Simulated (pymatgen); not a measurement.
# RbFeO₂: powder lines when the lattice is scaled

RbFeO₂, orthorhombic, space group Cmcm (No. 63), with a = 4.957 Å, b = 12.248 Å and c = 5.550 Å (computed by DFT). Kinematic patterns for Cu Kα₁ radiation (1.5406 Å), computed for this cell and for copies with all axes scaled by +1.0 % and +2.0 %.

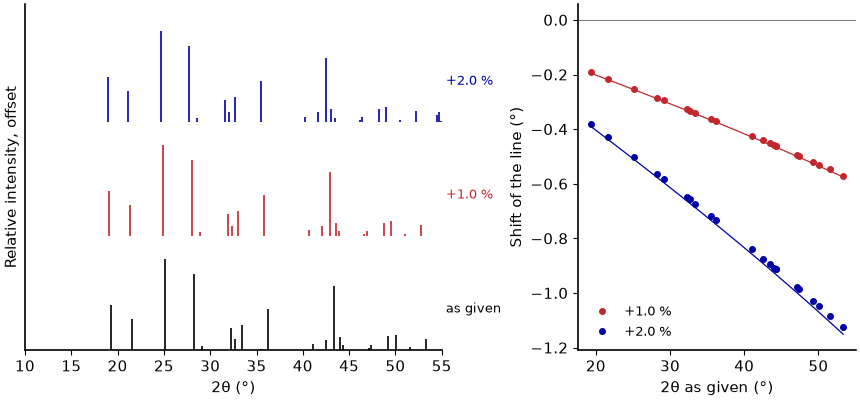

When every axis grows by 2.0 %, (110) at 19.30° moves by −0.38° and (113) at 53.34° by −1.13°. Differentiating Bragg's law gives Δ(2θ) = −2 tan θ · Δd/d (the curves on the right), so the same strain shifts lines at high angles most. That's why lattice constants are best taken from them. The structure is taken as given: this run doesn't tell whether it is the form that the compound takes at room conditions.

What the underlying runs cost (pymatgen, X-ray powder pattern, RbFeO2): 3 runs, 1.5 to 1.6 s each, on 1 thread of Arm Neoverse V1, shared host.
